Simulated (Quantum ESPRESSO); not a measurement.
# Neighbours in ZrSe₂, shell by shell

ZrSe₂ (space group P3̄m1, No. 164); a = 3.799 Å and c = 6.838 Å. The picture shows the structure after relaxing cell and atoms with PBE in Quantum ESPRESSO.

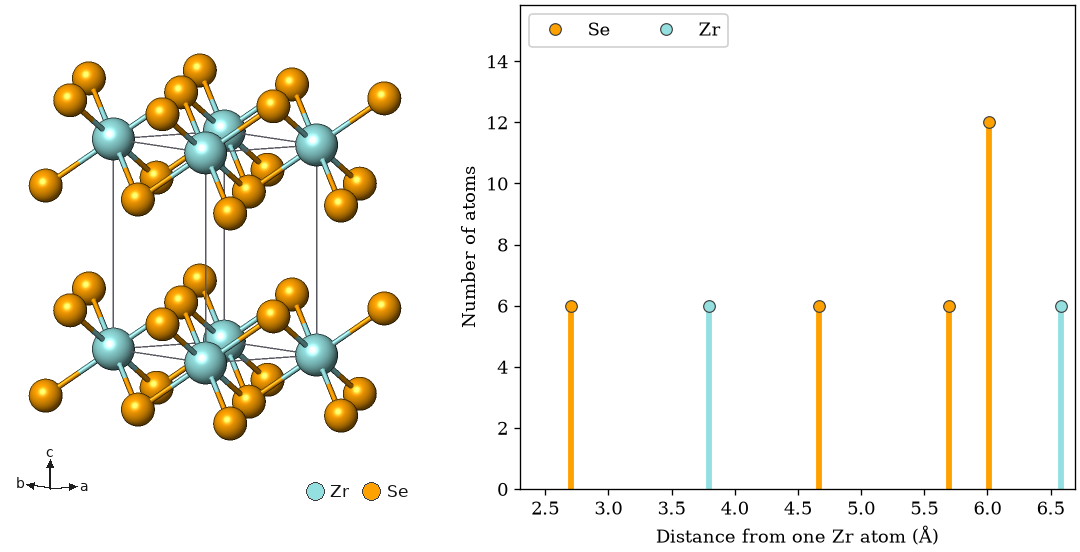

Counting outward from one Zr, the atoms come in shells: 6 Se at 2.70 Å, 6 Zr at 3.80 Å, 6 Se at 4.66 Å and 6 Se at 5.69 Å. These are the distances at which a pair distribution function of the crystal peaks. The nearest other Zr atoms lie 3.80 Å away, 1.40 times as far as the first shell.

| distance (Å) | element | atoms |
| --- | --- | --- |
| 2.705 | Se | 6 |
| 3.799 | Zr | 6 |
| 4.663 | Se | 6 |
| 5.694 | Se | 6 |
| 6.014 | Se | 12 |
| 6.579 | Zr | 6 |

Measured cost: 93 s on 8 MPI ranks of Arm Neoverse V1, shared host (Quantum ESPRESSO's pw.x, cell relaxation, PBE, ZrSe2, 3 atoms, k-mesh 9×9×4, cutoff 612.3 eV).

[This study's Quantum ESPRESSO runs used version 7.5.]
